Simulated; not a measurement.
# ZnHOF (Pnma): band gap by G0W0 on PBE, part 3 of 3

Wanted: the gap of ZnHOF (Pnma) with a many-body correction, and the time that it takes.

PBE, then G0W0 on it, plane waves, PAW. Known limits of the many-body steps: finite bands, screening cutoff and k mesh; no spin-orbit coupling in G0W0; d shells not analysed.

So far. Step 3 (The PBE band structure): Over mesh and path the gap is 2.728 eV, direct, at k = Γ. The pressure in this cell is 5 GPa; the cell is kept.

In doubt: masses and optical values from hybrid runs of this build are listed as unsure (in some of the runs), which bears on the screening that GW takes from such a start.

## Step 4: The quasiparticle correction

G0W0 replaces the xc potential by a self-energy built once from the orbitals of the start. Levels are corrected in the window of bands that the input names, at points of the mesh.

This step: G0W0 on PBE, plane waves, PAW; PAW set soft_1.

File input.yaml:

```yaml
crystal:
  lattice:
    - [10.228, 0.0, 0.0]
    - [0.0, 3.1125, 0.0]
    - [0.0, 0.0, 4.7165]
  atoms:
    - { symbol: Zn, position: [0.1282184739, 0.75, 0.524912331] }
    - { symbol: Zn, position: [0.3717815261, 0.25, 0.024912331] }
    - { symbol: Zn, position: [0.6282184739, 0.75, 0.975087669] }
    - { symbol: Zn, position: [0.8717815261, 0.25, 0.475087669] }
    - { symbol: H, position: [0.9141167078, 0.75, 0.9037693427] }
    - { symbol: H, position: [0.5858832922, 0.25, 0.4037693427] }
    - { symbol: H, position: [0.4141167078, 0.75, 0.5962306573] }
    - { symbol: H, position: [0.0858832922, 0.25, 0.0962306573] }
    - { symbol: O, position: [0.4418459365, 0.75, 0.795157278] }
    - { symbol: O, position: [0.0581540635, 0.25, 0.295157278] }
    - { symbol: O, position: [0.9418459365, 0.75, 0.704842722] }
    - { symbol: O, position: [0.5581540635, 0.25, 0.204842722] }
    - { symbol: F, position: [0.1935687898, 0.25, 0.8019459431] }
    - { symbol: F, position: [0.3064312102, 0.75, 0.3019459431] }
    - { symbol: F, position: [0.6935687898, 0.25, 0.6980540569] }
    - { symbol: F, position: [0.8064312102, 0.75, 0.1980540569] }
kpoints:
  mp_grid: { grid: [2, 4, 4] }
hamiltonian:
  xc: pbe
  pseudopotentials: { kind: paw, paw: { folder: soft_1 } }
scf:
  occupations: { method: fixed }
gw:
  n_empty_bands: 690
  ecut_chi: 160.0
  qp_bands: [v4, c4]
  qp_kpoints: band_edges
  screening: { model: contour_deformation }
```

Command:

```sh
> dft run input.yaml --threads 2 --pin off --max-ram 92160MiB --backend cuda --events-out ev --progress --plain --runs-dir out --devices 1 --max-vram 13GiB
```

Numbers of over 12 decimals in the logs are rounded to 6 here.

The program printed:

```text
GPUs: using 1 of 1 available (devices: 1).
[...]
GPU FFT provider: cuFFT
GPU libraries: cuBLAS 13.8.2, cuFFT 12.4.0, cuSOLVER 12.3.4
Crystal: 16 atoms, lattice volume = 150.148 Å³
Basis set: ecut = 420 eV, 2935 PW (Γ)
Bands: 68, of which v1, the nominal top of the filled ones, is band 52 counted from 1 (51 counted from 0)
Symmetry: 8 space group operations
[...]
k-points: 18 of 32
[...]
GPU buffer pool allocated for 55296 grid points (all kernels)
[...]
SCF iter   1: F=—  HF=-18867.538464 eV  |F-HF|=—  |Δ(HF+E_count)|=         —  Δρ=2.35e-1  dr2=6.95e1  ethr=3.10e-3  ⟨swp⟩=4.4  Hψ=4777  notcnv=0  defer=241
[...]
SCF iter  11: F=-18847.363648 eV  HF=-18847.363648 eV  |F-HF|=2.36e-8  |Δ(HF+E_count)|=   5.23e-7  Δρ=3.07e-6  dr2=1.44e-8  ethr=9.62e-11  ⟨swp⟩=11.4  Hψ=5933  notcnv=0
SCF 1 converged in 11 iterations: F = -18847.363648 eV  dr2 = 1.44e-8
[...]
the band table was solved once the SCF had ended and its energy, with any forces and stress, was formed, with the checks that follow a solve (4448 applications of the Hamiltonian). They found nothing against the state; the energy, forces and stress were not computed again (output.eigenvalues in the input reference)
[...]
G₀W₀ screening: q 1/18
[... further progress lines ...]
SCF converged after 11 iterations
Free energy (F): -18847.363648 eV
[...]
Internal energy: -18847.363648 eV  (E = F + TS)
E sigma→0 (E₀):  -18847.363648 eV
Fermi energy:    4.682211 eV
[...]
--- Band table (eV; the first three rows and the last of 18) ---
  k-point 0: bands = [... 48 lower, 4.1826, 4.3496, 4.6118, 4.6822, 7.4080, 9.7264, 10.1339, 12.1429, ... 12 higher]
  k-point 1: bands = [... 48 lower, 4.1701, 4.3149, 4.5435, 4.6021, 8.2396, 10.0481, 10.4848, 11.6073, ... 12 higher]
  k-point 2: bands = [... 48 lower, 4.2394, 4.2394, 4.4911, 4.4911, 9.8494, 9.8494, 10.9658, 10.9658, ... 12 higher]
  k-point 17: bands = [... 48 lower, 3.9721, 3.9721, 3.9721, 3.9721, 11.9615, 11.9615, 11.9615, 11.9615, ... 12 higher]
--- G₀W₀: contour deformation, 6 samples at zero and on the imaginary axis and 2 off it, 32 q-points, 690 empty bands' worth ---
  eigenvalues of the whole cell's RPA ε∞ on this k-mesh (on a slab, of 1 + 4πα/V) = 2.7081, 2.8878, 2.9440; static W/v taken at q = 0 is 0.348612
  bands read: the sum over 742 bands ends inside a degenerate multiplet in 3 slots, whose members it reads at an even weight; the widest, k=15: bands 741 to 744 (counted from 1) at 2/4 each
  gw.qp_kpoints: band_edges: 10 of 18 stored k-points solved, in 1 pass; an edge of the gap read off the rows below is read off those points alone
    valence top: of the k-points left out ik 7 came nearest to being solved in a further pass, in band 52 (counted from 1, as in the quasiparticle table): it holds the edge there only if its correction is more favourable than any solved in that band by at least 0.533 eV; those differ by 0.190 eV
    conduction bottom: of the k-points left out ik 3 came nearest to being solved in a further pass, in band 53 (counted from 1, as in the quasiparticle table): it holds the edge there only if its correction is more favourable than any solved in that band by at least 1.803 eV; those differ by 0.654 eV
    ik  band        ε_KS         Σx   Σc(E_QP)       V_xc       Z   E_QP_lin       E_QP  E_QP is
     0    49      4.1826   -36.2377     5.7448   -28.6952  0.7784     2.3392     2.3849  root
     0    50      4.3496   -35.4858     5.6244   -28.0960  0.7786     2.5402     2.5842  root
     0    51      4.6118   -33.3996     5.2296   -26.5349  0.7792     2.9408     2.9768  root
     0    52      4.6822   -33.4035     5.2142   -26.5771  0.7794     3.0355     3.0700  root
     0    53      7.4080    -9.5414    -3.5813   -14.0946  0.8479     8.3864     8.3800  root
     0    54      9.7264   -11.6910    -3.6067   -16.5569  0.8259    11.0004    10.9856  root
     0    55     10.1339   -11.6741    -3.6717   -16.6251  0.8283    11.4286    11.4132  root
     0    56     12.1429   -10.3577    -4.3019   -16.1192  0.8225    13.6281    13.6023  root
     1    49      4.1701   -35.0360     5.6005   -27.6371  0.7781     2.3241     2.3718  root
     1    50      4.3149   -35.2617     5.5954   -27.9013  0.7785     2.5057     2.5499  root
     1    51      4.5435   -33.2449     5.2281   -26.3676  0.7791     2.8571     2.8943  root
     1    52      4.6021   -33.3447     5.2292   -26.4812  0.7792     2.9318     2.9677  root
     1    53      8.2396   -10.5181    -3.5377   -15.1194  0.8412     9.3115     9.3032  root
     1    54     10.0481   -11.6045    -3.7079   -16.6072  0.8259    11.3588    11.3429  root
     1    55     10.4848   -11.6457    -3.8778   -16.8898  0.8265    11.8692    11.8511  root
     1    56     11.6073    -8.9739    -4.0521   -14.2133  0.8332    12.8094    12.7946  root
     2    49      4.2394   -35.0190     5.5704   -27.6705  0.7784     2.4157     2.4614  root
     2    50      4.2394   -35.0190     5.5704   -27.6705  0.7784     2.4157     2.4614  root
     2    51      4.4911   -33.1606     5.2357   -26.2637  0.7790     2.7917     2.8299  root
     2    52      4.4911   -33.1606     5.2357   -26.2637  0.7790     2.7917     2.8299  root
     2    53      9.8494   -10.9833    -3.8176   -16.0637  0.8327    11.1264    11.1121  root
     2    54      9.8494   -10.9833    -3.8176   -16.0637  0.8327    11.1264    11.1121  root
     2    55     10.9658   -11.5120    -4.0266   -16.9774  0.8234    12.4270    12.4044  root
     2    56     10.9658   -11.5120    -4.0266   -16.9774  0.8234    12.4270    12.4044  root
     6    49      3.5110   -32.7629     5.3958   -25.5627  0.7746     1.6537     1.7066  root
     6    50      3.5110   -32.7629     5.3958   -25.5627  0.7746     1.6537     1.7066  root
     6    51      4.1920   -35.1277     5.5940   -27.7894  0.7779     2.4050     2.4478  root
     6    52      4.1920   -35.1277     5.5940   -27.7894  0.7779     2.4050     2.4478  root
     6    53     11.9229   -12.0484    -4.2692   -17.9432  0.8165    13.5807    13.5485  root
     6    54     11.9229   -12.0484    -4.2692   -17.9432  0.8165    13.5807    13.5485  root
     6    55     12.1269   -10.5658    -4.3568   -16.4323  0.8243    13.6630    13.6365  root
     6    56     12.1269   -10.5658    -4.3568   -16.4323  0.8243    13.6630    13.6365  root
     9    49      4.2452   -35.2400     5.6168   -27.8389  0.7782     2.4148     2.4609  root
     9    50      4.2452   -35.2400     5.6168   -27.8389  0.7782     2.4148     2.4609  root
     9    51      4.6551   -33.4628     5.2292   -26.6106  0.7793     2.9970     3.0321  root
     9    52      4.6551   -33.4628     5.2292   -26.6106  0.7793     2.9970     3.0321  root
     9    53      8.2407   -10.7961    -3.4433   -15.2973  0.8389     9.3067     9.2986  root
     9    54      8.2407   -10.7961    -3.4433   -15.2973  0.8389     9.3067     9.2986  root
     9    55     11.5087   -11.5235    -4.0721   -17.0597  0.8190    12.9980    12.9727  root
     9    56     11.5087   -11.5235    -4.0721   -17.0597  0.8190    12.9980    12.9727  root
[...]
16    53     11.9568   -11.1723    -4.3432   -17.0935  0.8218    13.5640    13.5348  root
    16    54     11.9568   -11.1723    -4.3432   -17.0935  0.8218    13.5640    13.5348  root
    16    55     11.9568   -11.1723    -4.3432   -17.0935  0.8218    13.5640    13.5348  root
    16    56     11.9568   -11.1723    -4.3432   -17.0935  0.8218    13.5640    13.5348  root
    17    49      3.9721   -35.2712     5.6715   -27.7977  0.7772     2.1231     2.1701  root
    17    50      3.9721   -35.2712     5.6715   -27.7977  0.7772     2.1231     2.1701  root
    17    51      3.9721   -35.2712     5.6715   -27.7977  0.7772     2.1231     2.1701  root
    17    52      3.9721   -35.2712     5.6715   -27.7977  0.7772     2.1231     2.1701  root
    17    53     11.9615   -11.3272    -4.3681   -17.3098  0.8214    13.6066    13.5760  root
    17    54     11.9615   -11.3272    -4.3681   -17.3098  0.8214    13.6066    13.5760  root
    17    55     11.9615   -11.3272    -4.3681   -17.3098  0.8214    13.6066    13.5760  root
    17    56     11.9615   -11.3272    -4.3681   -17.3098  0.8214    13.6066    13.5760  root
```

It took 48 s on 1 × NVIDIA H100 80GB HBM3 (shared by 6 runs) with 2 threads of AMD EPYC 7R13 (Zen 3), shared host; peak memory 3.2 GiB; 70 s of CPU time.

Numbers from this step:

- bands summed: 742
- RPA ε∞ on this mesh (eigenvalues): 2.708, 2.888, 2.944
- plane waves in the screening matrix: 699
- q-points in the mesh: 32
- G0W0 gap over the corrected points: 5.310 eV
- k of the valence top: 0, 0, 0
- k of the conduction bottom: 0, 0, 0
- starting gap on the mesh: 2.726 eV
- Z at the valence top: 0.7794
- Z at the conduction bottom: 0.8479
- least direct G0W0 gap over the corrected points: 5.310 eV

Over 10 of 18 irreducible mesh points the G0W0 gap is 5.310 eV, direct, at k = Γ. The PBE gap of this run on the mesh is 2.726 eV. The two states that bound the G0W0 gap lie that far apart at the start, so the correction of the gap is 5.310 − 2.726 = +2.584 eV. The start of this run differs from the step before in mesh (2×8×6 and 2×4×4).

Labels follow the order of the start: v1 is the top filled band, c1 the lowest empty one; levels that stay degenerate share a row, the window can cut a multiplet, doubted levels are not marked in this list, bands outside the window were not corrected, and the list may be a part of the corrected levels. The levels before and after the correction (eV, zero at the valence-band top of each column):

|  | conduction bottom | valence top |
| --- | --- | --- |
| Kohn-Sham | 2.73 | 0.00 |
| G0W0 | 5.31 | 0.00 |

|  | level | occupation | energy (eV) |
| --- | --- | --- | --- |
| Kohn-Sham | Γ v4 | 2 | -0.500 |
| Kohn-Sham | Γ v3 | 2 | -0.333 |
| Kohn-Sham | Γ v2 | 2 | -0.070 |
| Kohn-Sham | Γ v1 | 2 | 0.000 |
| Kohn-Sham | Γ c1 | 0 | 2.726 |
| Kohn-Sham | Γ c2 | 0 | 5.044 |
| Kohn-Sham | Γ c3 | 0 | 5.452 |
| Kohn-Sham | Γ c4 | 0 | 7.461 |
| G0W0 | Γ v4 | 2 | -0.685 |
| G0W0 | Γ v3 | 2 | -0.486 |
| G0W0 | Γ v2 | 2 | -0.093 |
| G0W0 | Γ v1 | 2 | 0.000 |
| G0W0 | Γ c1 | 0 | 5.310 |
| G0W0 | Γ c2 | 0 | 7.916 |
| G0W0 | Γ c3 | 0 | 8.343 |
| G0W0 | Γ c4 | 0 | 10.532 |

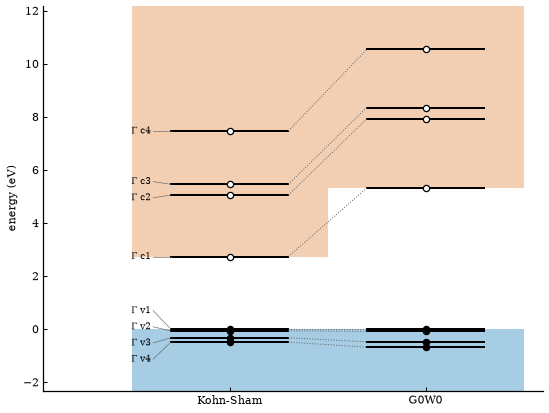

Levels before and after the correction. Shaded: valence and conduction bands. Filled marks are occupied levels, open marks empty ones.

The parts of the quasiparticle energy for the two states that bound the G0W0 gap, in eV on the run's own scale (QP = start + Σx + Σc − Vxc, with Σc at the quasiparticle energy):

| edge | k | band | start | Σx | Σc | Vxc | Z | QP |
| --- | --- | --- | --- | --- | --- | --- | --- | --- |
| valence top | Γ | 52 | 4.682 | −33.404 | 5.214 | −26.577 | 0.779 | 3.070 |
| conduction bottom | Γ | 53 | 7.408 | −9.541 | −3.581 | −14.095 | 0.848 | 8.380 |

## Step 5: Side by side

Each gap is the least one over the points named; times are wall times on shared hosts, not benchmarks. A G0W0 time includes the run's own self-consistent start. Rows marked * are further runs, not shown as steps, whose inputs differ from the G0W0 step on the same start in the columns given; solver thresholds can differ too.

| level | mesh | files, cutoff | bands summed, screening | points | gap (eV) | valence top | conduction bottom | least direct gap (eV) | time |
| --- | --- | --- | --- | --- | --- | --- | --- | --- | --- |
| PBE | 2×8×6 | soft_1 PAW, 420 eV | - | mesh and path | 2.728 | Γ | Γ | 2.728 | 20 s |
| G0W0@PBE* | 2×4×4 | soft_1 PAW, 420 eV | 165, 48 eV | 10 of 18 irreducible mesh points | 5.574 | Γ | Γ | 5.574 | 12 s |
| G0W0@PBE* | 2×4×4 | soft_1 PAW, 420 eV | 372, 96 eV | 10 of 18 irreducible mesh points | 5.238 | Γ | Γ | 5.238 | 19 s |
| G0W0@PBE | 2×4×4 | soft_1 PAW, 420 eV | 742, 160 eV | 10 of 18 irreducible mesh points | 5.310 | Γ | Γ | 5.310 | 48 s |
| G0W0@PBE* | 2×4×2 | soft_1 PAW, 420 eV | 372, 96 eV | 8 of 12 irreducible mesh points | 5.233 | Γ | Γ | 5.233 | 15 s |
| G0W0@PBE* | 2×4×4 | soft_1 PAW, 420 eV | 372, 96 eV, plasmon pole | 10 of 18 irreducible mesh points | 5.261 | Γ | Γ | 5.261 | 28 s |

## Step 6: What came out

* PBE gap over mesh and path: 2.728 eV, direct, at k = Γ
* G0W0@PBE gap over 10 of 18 irreducible mesh points: 5.310 eV, direct, at k = Γ
* GW settings: 2×4×4 mesh, 690 empty bands, screening to 160 eV, PAW set soft_1 files
* known limits: finite bands, screening cutoff and k mesh; no spin-orbit coupling in G0W0; d shells not analysed

In words: Over 10 of 18 irreducible mesh points the G0W0 gap is 5.310 eV, direct, at k = Γ. The PBE gap of this run on the mesh is 2.726 eV. The two states that bound the G0W0 gap lie that far apart at the start, so the correction of the gap is 5.310 − 2.726 = +2.584 eV. The valence state moves by 3.070 − 4.682 = −1.612 eV and the conduction state by 8.380 − 7.408 = +0.972 eV, on the run's own scale; how far single levels stand from their limit in bands is not shown. Both edges that PBE shows over mesh and path lie at k points where levels were corrected. Levels at other points were not corrected, so a lower G0W0 gap elsewhere in the zone is not ruled out. From 165 bands and 48 eV to 742 bands and 160 eV the gap moves by 5.310 − 5.574 = −0.264 eV (rung by rung 5.574, 5.238, 5.310 eV); bands and screening cutoff rise together, so their parts are not told apart. The gap turns back along the series (5.574, 5.238, 5.310 eV), so no line is drawn and the limit is not known. With the 2×4×2 mesh in place of the 2×4×4 mesh and all else as in the G0W0@PBE row with 372 bands, the gap differs by 5.233 − 5.238 = −0.005 eV, and that of the start by 2.727 − 2.726 = +0.001 eV. With the plasmon pole model in place of the contour deformation model and all else as in the G0W0@PBE row with 372 bands, the gap differs by 5.261 − 5.238 = +0.023 eV. G0W0 on other starts in this series, not shown as steps and not all at these settings: 6.196 eV on HSE06 (2×4×4, soft_1 PAW, 372 bands, 96 eV) and 5.178 eV on LDA (2×4×4, soft_1 PAW, 372 bands, 96 eV). The G0W0 runs are scalar-relativistic. One-shot GW is known to converge slowly in bands for compounds with shallow d shells. The cell holds Zn; the filling of the d shell and its place against the gap were not analysed here. G0W0@PBE runs of this series with other atomic data on the same mesh, not shown as steps, give 5.204 eV (hard PAW, 1050 eV, 388 bands, screening to 96 eV; the table's row with the same empty bands and screening cutoff has 5.238 eV); where bands and cutoffs differ too, the part of the files is not isolated.

[Paths, hosts, dates, memory and timing lines, banners, echoed tables and standing remarks are left out of the program output.]

[Logs are printed without paths, hosts, clocks, repeated set-up lines and the standing remarks that a program may print on its own settings, such as how far it seeks lower states.]

[Runs of the session that timed out or met a known fault of the program may be left out.]

[Cells called generated may have been cut or substituted from an entry of the Crystallography Open Database or the Materials Project.]

[Hosts, paths, dates, database ids (printed as entryN), source tags and the programs' standing remarks are cut or masked in the printed files.]

[Where an RPA ε∞ is given, it is that of the G0W0 mesh and is not shown converged in it. Names of k-points follow the symmetry that the program found, which can be lower than the space group named. Band edges on a path are those of the sampled points; other points can move an edge, and change direct to indirect where valleys lie close.]

[Hybrid gaps are those of their k-mesh and are not shown converged in it.]
